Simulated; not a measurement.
# Bands of SnO₂ along high-symmetry lines

SnO₂, trigonal, space group R3̄m (No. 166); a = 3.211 Å and c = 13.232 Å. The bands below were taken from a PBEsol calculation by the program (a plane-wave cutoff of 600 eV and 9 × 9 × 9 k-points). Dots are the computed points. Zero is the top of the valence band.

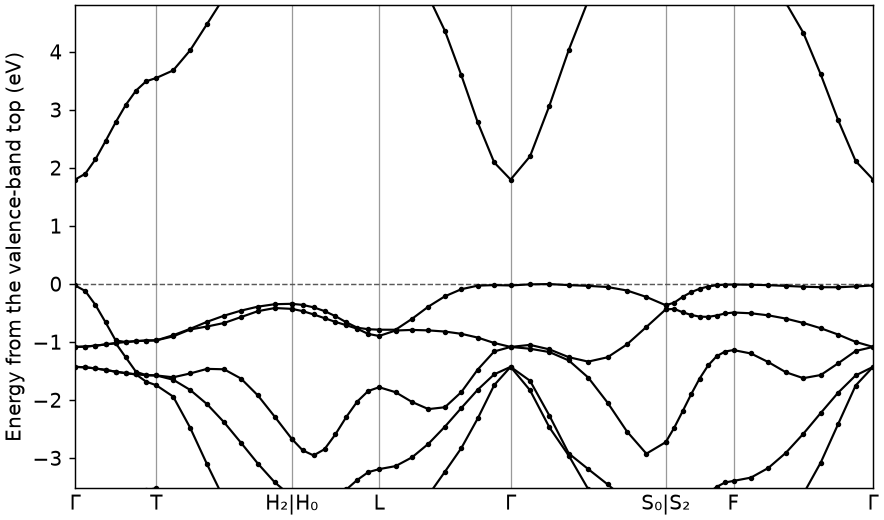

**Where on the path is the highest filled state?** Between Γ and S₀ (about 25 % of the way from Γ). Another maximum, at F, lies only 8 meV lower.

**Where does the lowest empty state lie?** At Γ.

**Is the gap on this path direct, and how large is it?** Indirect, 1.80 eV; the smallest vertical gap is 1.82 eV.

PBEsol as a rule gives too small a gap, so the measured one is probably larger. The run leaves out spin–orbit coupling, which for Sn splits and shifts bands noticeably. This is not the usual form of SnO₂, which has the space group P4₂/mnm.

The run (SCF, dense-mesh levels and bands, from a saved state, PBEsol, SnO2, 3 atoms, k-mesh 9×9×9, cutoff 600 eV, dense mesh 12×12×12) took 2 s on 8 threads of Arm Neoverse V2, shared host. The earlier runs whose files it reads are not counted.
